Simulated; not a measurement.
A periodic structure is given below.

```cif
data_structure
_symmetry_space_group_name_H-M 'P 1'
_symmetry_Int_Tables_number 1
_cell_length_a 3.2021
_cell_length_b 3.2021
_cell_length_c 7.8168
_cell_angle_alpha 90.000
_cell_angle_beta 90.000
_cell_angle_gamma 90.000
_cell_volume 80.15
loop_
_atom_site_label
_atom_site_type_symbol
_atom_site_fract_x
_atom_site_fract_y
_atom_site_fract_z
_atom_site_occupancy
Si1 Si 0.00000 0.00000 0.33528 1
Si2 Si 0.50000 0.50000 0.16472 1
Mo1 Mo 0.00000 0.00000 0.00000 1
Si3 Si 0.50000 0.50000 0.83528 1
Si4 Si 0.00000 0.00000 0.66472 1
Mo2 Mo 0.50000 0.50000 0.50000 1
```

Q: What would you see if this were drawn?

A: The material is Si2Mo. The structure has I4/mmm (No. 139) symmetry and a body-centred tetragonal lattice. Counting shared atoms by their share gives 4 Si, 2 Mo, or 6 atoms. By contacts within bonding range, the coordination numbers are Si 10 and Mo 10. Not all metal-metal contacts are counted.

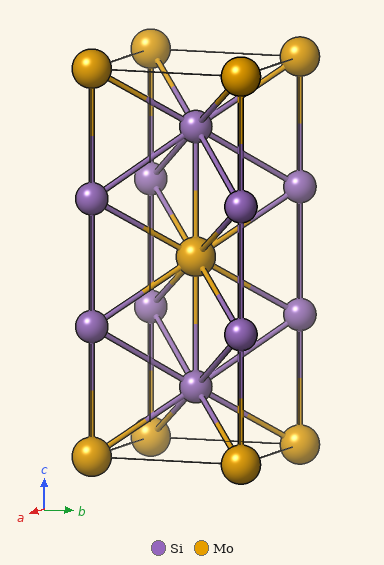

Figure: ball-and-stick view slightly off an axis. Lines trace the edges of the conventional unit cell. Colours: silicon purple, molybdenum orange.

Origin of the cell: a structure as deposited in the Crystallography Open Database. It was relaxed at fixed volume with DFT r2SCAN, scalar-relativistic, plane waves, PAW.

The r2SCAN fixed-volume relaxation behind this (3 atoms in its input) took 15 s on 4 threads of Arm Neoverse V2, with a peak memory of 0.7 GiB. The command was `dft run input.yaml --threads 4 --pin off --max-ram 7168MiB --backend cpu --events-out ev --progress --plain --runs-dir out`. The host was shared with other jobs. The program was a development build.
